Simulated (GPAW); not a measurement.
# How the plane-wave cutoff moves the magnetism of MnBr2

Aim: see how far moments and order energies of MnBr2 move with the plane-wave cutoff, and what each rung costs.

Method: revPBE; plane waves with GPAW's PAW setups, scalar-relativistic, in GPAW 26.7.0.

The database entry behind the starting cell has ideal inner coordinates that were not refined, so it need not match the best structure at ambient conditions.

## (1) The starting structure

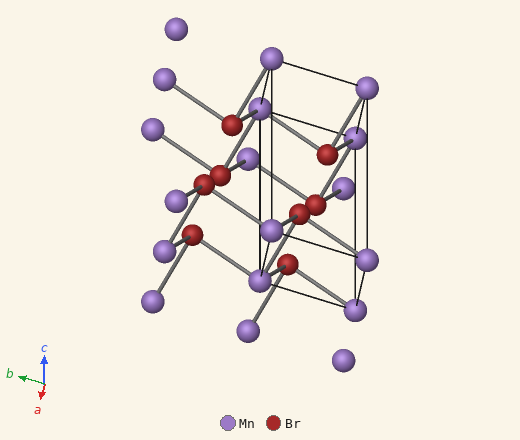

Start, viewed from a free direction; manganese light purple, bromine red. 2×2×1 cells are drawn. Bonds to atoms that aren't drawn are left out. Some periodic images of atoms are drawn too.

## (2) Rung 1 (250 eV), start ferro +

The ladder starts at a low cutoff and climbs, to see from where on the results stand still.

Input file order1.py:

```python
import json
import numpy as np
from ase import Atoms
from ase.parallel import paropen, parprint
from gpaw import GPAW

atoms = Atoms(['Mn', 'Br', 'Br'],
    cell=[[3.82, 0.0, 0.0],
         [-1.91, 3.30821704, 0.0],
         [0.0, 0.0, 6.19]],
    scaled_positions=[[0.0, 0.0, 0.0],
         [0.33333333, 0.66666667, 0.25],
         [0.66666667, 0.33333333, 0.75]],
    pbc=True,
    magmoms=[4.5, 0.0, 0.0])
atoms.calc = GPAW(mode={'name': 'pw', 'ecut': 250},
    xc='revPBE',
    kpts={'size': (6, 6, 6), 'gamma': True},
    occupations={'name': 'fermi-dirac', 'width': 0.02},
    convergence={'density': 1e-05, 'energy': 1e-05},
    maxiter=200,
    symmetry={'tolerance': 1e-4},
    txt='order1.txt')
e = atoms.get_potential_energy(force_consistent=True)
res = {'free_energy': e, 'energy_sigma0': atoms.get_potential_energy(), 'fermi_energy': atoms.calc.get_fermi_level()}
res['moments'] = atoms.get_magnetic_moments().tolist()
res['total'] = atoms.get_magnetic_moment()
parprint('site moments (muB):', np.round(res['moments'], 3))
parprint(f"total moment: {res['total']:.3f} muB")
parprint(f'free energy: {e:.6f} eV')
atoms.calc.write('order1.gpw')
with paropen('results.json', 'w') as f:
    json.dump(res, f)
```

The run is started by

```
> OMP_NUM_THREADS=1 mpirun -n 2 gpaw python order1.py > order1.log
```

Numbers of over 12 decimals in the logs are rounded to 6 here.

Log:

```text
site moments (muB): [4.333 0.094 0.094]
total moment: 5.000 muB
free energy: -14.228533 eV

--- order1.txt ---
Input parameters:
  mode=PW(ecut=250),
  convergence={'density': 1e-05, 'energy': 1e-05},
  kpts=MonkhorstPack(size=(6, 6, 6), gamma=True),
  maxiter=200,
  occupations=Occupations(name='fermi-dirac', width=0.02),
  symmetry=Symmetry(tolerance=0.0001),
  xc=XC(name='revPBE')

Diagonalizing LCAO Hamiltonian
Converting LCAO to pw mode

             Br

         Br

       Mn

Atoms  # Å, Bohr magnetons
|   | symbol |         x |        y |        z |    initial magnetic moments |
|---|--------|-----------|----------|----------|-----------------------------|
| 0 |     Mn |  0.000000 | 0.000000 | 0.000000 | ( 0.0000,  0.0000,  4.5000) |
| 1 |     Br | -0.000000 | 2.205478 | 1.547500 | ( 0.0000,  0.0000,  0.0000) |
| 2 |     Br |  1.910000 | 1.102739 | 4.642500 | ( 0.0000,  0.0000,  0.0000) |

Unit cell  # Å
| periodic |         x |        y |        z |  lengths |     angles |
|----------|-----------|----------|----------|----------|------------|
|      yes |  3.820000 | 0.000000 | 0.000000 | 3.820000 |  90.000000 |
|      yes | -1.910000 | 3.308217 | 0.000000 | 3.820000 |  90.000000 |
|      yes |  0.000000 | 0.000000 | 6.190000 | 6.190000 | 120.000000 |

Number of symmetries: 12

BZ-sampling:
  Number of BZ points: 216
  Number of IBZ points: 34

  Monkhorst-Pack size: [6, 6, 6]
  Monkhorst-Pack shift: [0.083333, 0.083333, 0.083333]

Plane wave coefficients: 732
Cutoff: 250.0 eV

Spin-components: 2 (collinear spins)
Bands:           21
Projectors:      16
Spin-degeneracy: 1
Datatype:        complex128

Parallelization:
  kpt:    2
  domain: 1
  band:   1

Density:
  Valence electrons: 29.0
  Components: 2
  Grid points: [14 14 24]
  Charge: 0.0  # |e|

Potential:
  Grid points: [14 14 24]

[... setups left out ...]
Reference energy: -173331.718608  # eV

eigensolver:
  PPCG
  Converge bands: occupied
  niter=2

density mixing:
  MSR1-Mixer
  Pratt-step length: 0.05
  Maximum mixing coefficient: 0.75
  Old densities: 10
  SVD Regularization: 0.005
  Good broyden scale: 1.0
  Trust region scale: 1.0
  Backstep threshold: 4.0
  History deletion threshold: 6.0
  Fourier metric: weight=20.0, sigma=0.015

occupation numbers:
  Fermi-Dirac:
    width: 0.0200  # eV

poisson solver:
  ecut: 2000.0  # eV

xc functional:
  name: revPBE with 2 nearest neighbor stencil

convergence criteria:
- Maximum integral of absolute [dens]ity change: 1e-05 electrons / valence electron
- Maximum [total energy] change in last 3 cyles: 1e-05 eV / valence electron
- Maximum integral of absolute [eigenst]ate change: 4e-08 eV^2 / valence electron
maximum number of iterations: 200

SCF iterations
|iter     |      energy | eigst |  dens |  magmom |
|---------|-------------|-------|-------|---------|
|iter:   1|       0s |  -14.264637 | -0.66 |       |  +4.5023|
|iter:   2|       1s |  -14.238273 | -2.57 | -1.18 |  +4.5272|
|iter:   3|       2s |  -14.219831 | -2.30 | -1.21 |  +4.8438|
|iter:   4|       3s |  -14.231115 | -2.57 | -1.68 |  +4.9554|
|iter:   5|       3s |  -14.226846 | -3.24 | -2.11 |  +4.9685|
|iter:   6|       4s |  -14.228468 | -4.04 | -2.32 |  +5.0022|
|iter:   7|       5s |  -14.228521 | -5.42 | -3.16 |  +5.0018|
|iter:   8|       6s |  -14.228532c| -6.40 | -3.48 |  +4.9999|
|iter:   9|       7s |  -14.228533c| -7.17 | -4.13 |  +5.0000|
|iter:  10|       7s |  -14.228533c| -7.71c| -4.63 |  +5.0000|
|iter:  11|       8s |  -14.228533c| -8.43c| -5.33c|  +5.0000|

Converged in 11 steps
Energy contributions relative to reference atoms: (reference = -173331.718608)

Energy contributions:
  Kinetic:          31.671297
  Coulomb:         -27.947293
  Zero:              0.364071
  External:          0.000000
  Xc:              -18.316608
  Entropy:          -0.000000
  Spinorbit:         0.000000
  ----------------------------
  Free energy:     -14.228533
  Extrapolated:    -14.228533

dipole moment: (-4.169891, -7.222463, -13.513940)  # |e|*Ang

Total magnetic moment: (0.000000, 0.000000, 4.999996)

Local magnetic moments
|        x |        y |        z |
|----------|----------|----------|
| 0.000000 | 0.000000 | 4.333310 |  # Mn   0
| 0.000000 | 0.000000 | 0.094093 |  # Br   1
| 0.000000 | 0.000000 | 0.094093 |  # Br   2

Fermi level: 3.632
Eigenvalues  # (at kpt = [0.000, 0.000, 0.000])
| band index |      eig [eV] | occ [0-1] |      eig [eV] | occ [0-1] |
|------------|---------------|-----------|---------------|-----------|
|          0 |       -77.999 |     1.000 |       -73.122 |     1.000 |
|        ... |               |           |               |           |
|          7 |        -0.475 |     1.000 |         0.805 |     1.000 |
|          8 |        -0.475 |     1.000 |         0.805 |     1.000 |
|          9 |         0.856 |     1.000 |         1.787 |     1.000 |
|         10 |         0.856 |     1.000 |         1.787 |     1.000 |
|         11 |         1.124 |     1.000 |         1.913 |     1.000 |
|         12 |         1.660 |     1.000 |         5.084 |     0.000 |
|         13 |         1.660 |     1.000 |         5.086 |     0.000 |
|         14 |         1.790 |     1.000 |         5.206 |     0.000 |
|         15 |         3.044 |     1.000 |         5.973 |     0.000 |
|         16 |         3.044 |     1.000 |         5.973 |     0.000 |
|         17 |         6.058 |     0.000 |         6.896 |     0.000 |
|         18 |         7.873 |     0.000 |         8.402 |     0.000 |
|         19 |        10.979 |     0.000 |        11.833 |     0.000 |
|         20 |        10.979 |     0.000 |        11.833 |     0.000 |

Gap: 1.522 eV
Transition (v -> c):
  (s=0, k=3, n=16, [0.00, 0.00, 0.50]) -> (s=1, k=30, n=12, [0.50, 0.50, 0.00])
Direct/indirect transitions are different
Direct gap: 1.601 eV
Transition at: (s=0->1, k=30, n=16, [0.50, 0.50, 0.00])
```

Wall time 10 s (2 MPI ranks of Arm Neoverse V2, shared host); peak memory 0.34 GiB.

Spin moment in the augmentation sphere by atom:

| atom | spin moment in the augmentation sphere (μB) |
| --- | --- |
| Mn1 | 4.33 |
| Br2 | 0.09 |
| Br3 | 0.09 |

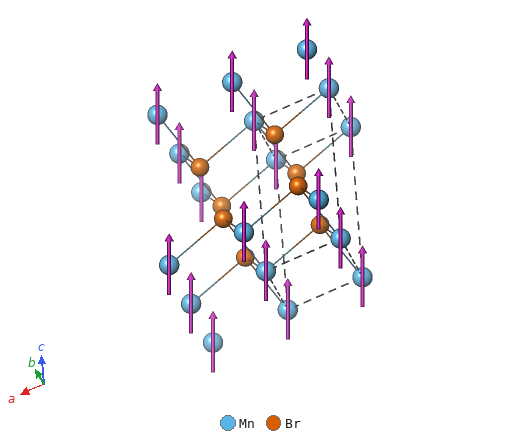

Spin moment in the augmentation sphere as arrows, the longest 4.33 μB. Up and down stand for the sign. Arrows give size and sign along the axis of quantisation, drawn up and down the page. Bonds to atoms that aren't drawn are left out. 2×2×1 cells are drawn. Some periodic images of atoms are drawn too.

Read from the output:

```
magnetization : 5.000 μB
final state   : ferromagnetic
```

After 11 cycles the largest moment stands at 4.33 μB.

## (3) Rung 1 (250 eV), start antiferro q=(0,1/2,0) +-

The second start gives the energy difference between the two end states, the quantity that is followed up the ladder. Its q is in fractions of the reciprocal vectors of the first run's cell.

Input file order2.py:

```python
import json
import numpy as np
from ase import Atoms
from ase.parallel import paropen, parprint
from gpaw import GPAW

atoms = Atoms(['Mn', 'Mn', 'Br', 'Br', 'Br', 'Br'],
    cell=[[3.82, 0.0, 0.0],
         [-3.82, 6.61643408, 0.0],
         [0.0, 0.0, 6.19]],
    scaled_positions=[[0.0, 0.0, 0.0],
         [0.0, 0.5, 0.0],
         [0.33333333, 0.33333333, 0.25],
         [0.33333333, 0.83333333, 0.25],
         [0.66666667, 0.16666667, 0.75],
         [0.66666667, 0.66666667, 0.75]],
    pbc=True,
    magmoms=[4.5, -4.5, 0.0, 0.0, 0.0, 0.0])
atoms.calc = GPAW(mode={'name': 'pw', 'ecut': 250},
    xc='revPBE',
    kpts={'size': (6, 3, 6), 'gamma': True},
    occupations={'name': 'fermi-dirac', 'width': 0.02},
    convergence={'density': 1e-05, 'energy': 1e-05},
    maxiter=200,
    symmetry={'tolerance': 1e-4},
    txt='order2.txt')
e = atoms.get_potential_energy(force_consistent=True)
res = {'free_energy': e, 'energy_sigma0': atoms.get_potential_energy(), 'fermi_energy': atoms.calc.get_fermi_level()}
res['moments'] = atoms.get_magnetic_moments().tolist()
res['total'] = atoms.get_magnetic_moment()
parprint('site moments (muB):', np.round(res['moments'], 3))
parprint(f"total moment: {res['total']:.3f} muB")
parprint(f'free energy: {e:.6f} eV')
atoms.calc.write('order2.gpw')
with paropen('results.json', 'w') as f:
    json.dump(res, f)
```

The run is started by

```
> OMP_NUM_THREADS=1 mpirun -n 2 gpaw python order2.py > order2.log
```

Log:

```text
site moments (muB): [ 4.307 -4.307 -0.028  0.028  0.028 -0.028]
total moment: 0.000 muB
free energy: -28.495571 eV

--- order2.txt ---
Input parameters:
  mode=PW(ecut=250),
  convergence={'density': 1e-05, 'energy': 1e-05},
  kpts=MonkhorstPack(size=(6, 3, 6), gamma=True),
  maxiter=200,
  occupations=Occupations(name='fermi-dirac', width=0.02),
  symmetry=Symmetry(tolerance=0.0001),
  xc=XC(name='revPBE')

Diagonalizing LCAO Hamiltonian
Converting LCAO to pw mode

               Br

                 Br
           Br

             Br
         Mn

            Mn

Atoms  # Å, Bohr magnetons
|   | symbol |         x |        y |        z |    initial magnetic moments |
|---|--------|-----------|----------|----------|-----------------------------|
| 0 |     Mn |  0.000000 | 0.000000 | 0.000000 | ( 0.0000,  0.0000,  4.5000) |
| 1 |     Mn | -1.910000 | 3.308217 | 0.000000 | ( 0.0000,  0.0000, -4.5000) |
| 2 |     Br |  0.000000 | 2.205478 | 1.547500 | ( 0.0000,  0.0000,  0.0000) |
| 3 |     Br | -1.910000 | 5.513695 | 1.547500 | ( 0.0000,  0.0000,  0.0000) |
| 4 |     Br |  1.910000 | 1.102739 | 4.642500 | ( 0.0000,  0.0000,  0.0000) |
| 5 |     Br | -0.000000 | 4.410956 | 4.642500 | ( 0.0000,  0.0000,  0.0000) |

Number of symmetries: 2

BZ-sampling:
  Number of BZ points: 108
  Number of IBZ points: 56

  Monkhorst-Pack size: [6, 3, 6]
  Monkhorst-Pack shift: [0.083333, 0.0, 0.083333]

Plane wave coefficients: 1436
Cutoff: 250.0 eV

Spin-components: 2 (collinear spins)
Bands:           39
Projectors:      32
Spin-degeneracy: 1
Datatype:        complex128

Parallelization:
  kpt:    2
  domain: 1
  band:   1

[...]
Zero:              0.731295
  External:          0.000000
  Xc:              -36.407703
  Entropy:           0.000000
  Spinorbit:         0.000000
  ----------------------------
  Free energy:     -28.495571
  Extrapolated:    -28.495571

dipole moment: (-8.340182, -14.445638, -27.029194)  # |e|*Ang

Total magnetic moment: (0.000000, 0.000000, 0.000000)

Local magnetic moments
|        x |        y |         z |
|----------|----------|-----------|
| 0.000000 | 0.000000 |  4.307485 |  # Mn   0
| 0.000000 | 0.000000 | -4.307485 |  # Mn   1
| 0.000000 | 0.000000 | -0.028005 |  # Br   2
| 0.000000 | 0.000000 |  0.028005 |  # Br   3
| 0.000000 | 0.000000 |  0.028005 |  # Br   4
| 0.000000 | 0.000000 | -0.028005 |  # Br   5

Fermi level: 3.885
Eigenvalues  # (at kpt = [0.000, 0.000, 0.000])
| band index |      eig [eV] | occ [0-1] |      eig [eV] | occ [0-1] |
|------------|---------------|-----------|---------------|-----------|
|          0 |       -77.991 |     1.000 |       -77.991 |     1.000 |
|        ... |               |           |               |           |
|         21 |         0.944 |     1.000 |         0.944 |     1.000 |
|         22 |         1.264 |     1.000 |         1.264 |     1.000 |
|         23 |         1.390 |     1.000 |         1.390 |     1.000 |
|         24 |         1.719 |     1.000 |         1.719 |     1.000 |
[...]
|         34 |         6.392 |     0.000 |         6.392 |     0.000 |
|         35 |         8.086 |     0.000 |         8.086 |     0.000 |
|         36 |         8.126 |     0.000 |         8.126 |     0.000 |
|        ... |               |           |               |           |
|         38 |        11.441 |     0.000 |        11.441 |     0.000 |

Gap: 1.846 eV
Transition (v -> c):
  (s=1, k=3, n=28, [0.00, 0.00, 0.50]) -> (s=1, k=0, n=29, [0.00, 0.00, 0.00])
Direct/indirect transitions are different
Direct gap: 1.865 eV
Transition at: (s=1, k=3, n=28, [0.00, 0.00, 0.50])

[key lines of the parts left out:]
Converged in 11 steps
```

The job ended after 56 s (2 MPI ranks; peak memory 0.47 GiB).

Spin moment in the augmentation sphere by atom:

| atom | spin moment in the augmentation sphere (μB) |
| --- | --- |
| Mn1 | 4.31 |
| Mn2 | -4.31 |
| Br3 | -0.03 |
| Br4 | 0.03 |
| Br5 | 0.03 |
| Br6 | -0.03 |

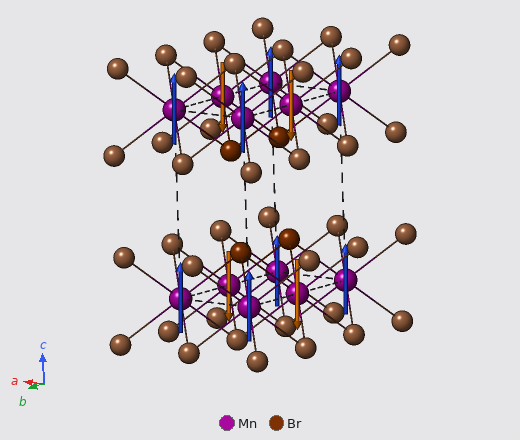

Spin moment in the augmentation sphere as arrows, the longest 4.31 μB. Up and down stand for the sign. Arrows give size and sign along the axis of quantisation, drawn up and down the page. The two directions have two colours. Some periodic images of atoms are drawn too.

Numbers from this step:

* magnetization: 0 μB
* final state: antiferromagnetic

This start lies -19.3 meV a seeded atom from the first; its largest moment is 4.31 μB.

## (4) Rung 2 (325 eV), start ferro +

order1.py is the script of step 2 with these lines changed:

```diff
@@ -15,3 +15,3 @@
     magmoms=[4.5, 0.0, 0.0])
-atoms.calc = GPAW(mode={'name': 'pw', 'ecut': 250},
+atoms.calc = GPAW(mode={'name': 'pw', 'ecut': 325},
     xc='revPBE',
```

The run is started by

```
> OMP_NUM_THREADS=1 mpirun -n 2 gpaw python order1.py > order1.log
```

Log:

```text
site moments (muB): [4.335 0.094 0.094]
total moment: 5.000 muB
free energy: -14.399984 eV

--- order1.txt ---
Input parameters:
  mode=PW(ecut=325),
  convergence={'density': 1e-05, 'energy': 1e-05},
  kpts=MonkhorstPack(size=(6, 6, 6), gamma=True),
  maxiter=200,
  occupations=Occupations(name='fermi-dirac', width=0.02),
  symmetry=Symmetry(tolerance=0.0001),
  xc=XC(name='revPBE')

Diagonalizing LCAO Hamiltonian
[...]
|         18 |         7.871 |     0.000 |         8.400 |     0.000 |
|         19 |        10.977 |     0.000 |        11.832 |     0.000 |
|         20 |        10.977 |     0.000 |        11.832 |     0.000 |

Gap: 1.527 eV
Transition (v -> c):
  (s=0, k=3, n=16, [0.00, 0.00, 0.50]) -> (s=1, k=30, n=12, [0.50, 0.50, 0.00])
Direct/indirect transitions are different
Direct gap: 1.607 eV
Transition at: (s=0->1, k=30, n=16, [0.50, 0.50, 0.00])

[key lines of the parts left out:]
Free energy:     -14.399984
Converged in 11 steps
dipole moment: (-4.171424, -7.225118, -13.518908)  # |e|*Ang
Fermi level: 3.612
```

Run time: 13 s. Hardware: 2 MPI ranks; peak memory 0.36 GiB.

Read from the output:

| Property | Result |
| --- | --- |
| magnetization | 5.000 μB |
| final state | ferromagnetic |
| largest moment | 4.335 μB |

The largest moment is that of rung 1, at 1.3 times its CPU time.

## (5) Rung 2 (325 eV), start antiferro q=(0,1/2,0) +-

order2.py is the script of step 3 with these lines changed:

```diff
@@ -18,3 +18,3 @@
     magmoms=[4.5, -4.5, 0.0, 0.0, 0.0, 0.0])
-atoms.calc = GPAW(mode={'name': 'pw', 'ecut': 250},
+atoms.calc = GPAW(mode={'name': 'pw', 'ecut': 325},
     xc='revPBE',
```

The run is started by

```
> OMP_NUM_THREADS=1 mpirun -n 2 gpaw python order2.py > order2.log
```

Log:

```text
site moments (muB): [ 4.31  -4.31  -0.028  0.028  0.028 -0.028]
total moment: 0.000 muB
free energy: -28.838053 eV

--- order2.txt ---
Input parameters:
  mode=PW(ecut=325),
  convergence={'density': 1e-05, 'energy': 1e-05},
  kpts=MonkhorstPack(size=(6, 3, 6), gamma=True),
  maxiter=200,
  occupations=Occupations(name='fermi-dirac', width=0.02),
  symmetry=Symmetry(tolerance=0.0001),
  xc=XC(name='revPBE')

[...]
|         35 |         8.084 |     0.000 |         8.084 |     0.000 |
|         36 |         8.128 |     0.000 |         8.128 |     0.000 |
|        ... |               |           |               |           |
|         38 |        11.456 |     0.000 |        11.456 |     0.000 |

Gap: 1.851 eV
Transition (v -> c):
  (s=1, k=3, n=28, [0.00, 0.00, 0.50]) -> (s=1, k=0, n=29, [0.00, 0.00, 0.00])
Direct/indirect transitions are different
Direct gap: 1.870 eV
Transition at: (s=1, k=3, n=28, [0.00, 0.00, 0.50])

[key lines of the parts left out:]
Free energy:     -28.838053
Converged in 11 steps
dipole moment: (-8.343217, -14.450896, -27.039032)  # |e|*Ang
Fermi level: 3.880
```

Wall time 72 s (2 MPI ranks); peak memory 0.56 GiB; 2.4 min of CPU time.

Numbers from this step:

```yaml
magnetization: 0 μB
final_state: antiferromagnetic
largest_moment: 4.310 μB
```

This start lies -19.0 meV a seeded atom from the first, a change of +0.2 meV since rung 1; its largest moment is 4.31 μB.

## (6) Rung 3 (400 eV), start ferro +

order1.py is the script of step 4 with these lines changed:

```diff
@@ -15,3 +15,3 @@
     magmoms=[4.5, 0.0, 0.0])
-atoms.calc = GPAW(mode={'name': 'pw', 'ecut': 325},
+atoms.calc = GPAW(mode={'name': 'pw', 'ecut': 400},
     xc='revPBE',
```

The run is started by

```
> OMP_NUM_THREADS=1 mpirun -n 2 gpaw python order1.py > order1.log
```

Log:

```text
site moments (muB): [4.339 0.094 0.094]
total moment: 5.000 muB
free energy: -14.449723 eV

--- order1.txt ---
Input parameters:
  mode=PW(ecut=400),
  convergence={'density': 1e-05, 'energy': 1e-05},
  kpts=MonkhorstPack(size=(6, 6, 6), gamma=True),
  maxiter=200,
  occupations=Occupations(name='fermi-dirac', width=0.02),
  symmetry=Symmetry(tolerance=0.0001),
  xc=XC(name='revPBE')

Diagonalizing LCAO Hamiltonian
[...]
|         18 |         7.871 |     0.000 |         8.398 |     0.000 |
|         19 |        10.979 |     0.000 |        11.832 |     0.000 |
|         20 |        10.979 |     0.000 |        11.832 |     0.000 |

Gap: 1.531 eV
Transition (v -> c):
  (s=0, k=3, n=16, [0.00, 0.00, 0.50]) -> (s=1, k=30, n=12, [0.50, 0.50, 0.00])
Direct/indirect transitions are different
Direct gap: 1.611 eV
Transition at: (s=0->1, k=30, n=16, [0.50, 0.50, 0.00])

[key lines of the parts left out:]
Free energy:     -14.449723
Converged in 11 steps
dipole moment: (-4.172050, -7.226203, -13.520938)  # |e|*Ang
Fermi level: 3.612
```

Wall time 20 s (2 MPI ranks); peak memory 0.39 GiB.

Numbers from this step:

| Item | Value |
| --- | --- |
| magnetization | 5.000 μB |
| final state | ferromagnetic |
| largest moment | 4.339 μB |

The largest moment is that of rung 2, at 1.5 times its CPU time.

## (7) Rung 3 (400 eV), start antiferro q=(0,1/2,0) +-

order2.py is the script of step 5 with these lines changed:

```diff
@@ -18,3 +18,3 @@
     magmoms=[4.5, -4.5, 0.0, 0.0, 0.0, 0.0])
-atoms.calc = GPAW(mode={'name': 'pw', 'ecut': 325},
+atoms.calc = GPAW(mode={'name': 'pw', 'ecut': 400},
     xc='revPBE',
```

The run is started by

```
> OMP_NUM_THREADS=1 mpirun -n 2 gpaw python order2.py > order2.log
```

Log:

```text
site moments (muB): [ 4.314 -4.314 -0.028  0.028  0.028 -0.028]
total moment: -0.000 muB
free energy: -28.937288 eV

--- order2.txt ---
Input parameters:
  mode=PW(ecut=400),
  convergence={'density': 1e-05, 'energy': 1e-05},
  kpts=MonkhorstPack(size=(6, 3, 6), gamma=True),
  maxiter=200,
  occupations=Occupations(name='fermi-dirac', width=0.02),
  symmetry=Symmetry(tolerance=0.0001),
  xc=XC(name='revPBE')

[...]
|         35 |         8.084 |     0.000 |         8.084 |     0.000 |
|         36 |         8.130 |     0.000 |         8.130 |     0.000 |
|        ... |               |           |               |           |
|         38 |        11.451 |     0.000 |        11.451 |     0.000 |

Gap: 1.856 eV
Transition (v -> c):
  (s=0, k=3, n=28, [0.00, 0.00, 0.50]) -> (s=0, k=0, n=29, [0.00, 0.00, 0.00])
Direct/indirect transitions are different
Direct gap: 1.874 eV
Transition at: (s=0, k=3, n=28, [0.00, 0.00, 0.50])

[key lines of the parts left out:]
Free energy:     -28.937288
Converged in 11 steps
dipole moment: (-8.344457, -14.453044, -27.043050)  # |e|*Ang
Fermi level: 3.881
```

Wall time 1.9 min (2 MPI ranks); peak memory 0.65 GiB.

Read from the output:

```yaml
magnetization: 0 μB
final_state: antiferromagnetic
largest_moment: 4.314 μB
```

This start lies -18.9 meV a seeded atom from the first, a change of +0.1 meV since rung 2; its largest moment is 4.31 μB.

(Continued in part 2 of 2.)

[Logs and program files are shortened in this print: banners, set-up blocks, solver, clock and traceback lines can be left out without a mark of their own.]

[Logs are printed without paths, hosts, clocks, repeated set-up lines and the standing remarks that a program may print on its own settings, such as how far it seeks lower states.]

[Hosts, paths, dates, database ids (printed as entryN), source tags and the programs' standing remarks are cut or masked in the printed files.]

[Where a cell is said to come from a database of computed structures, the database is the Materials Project.]
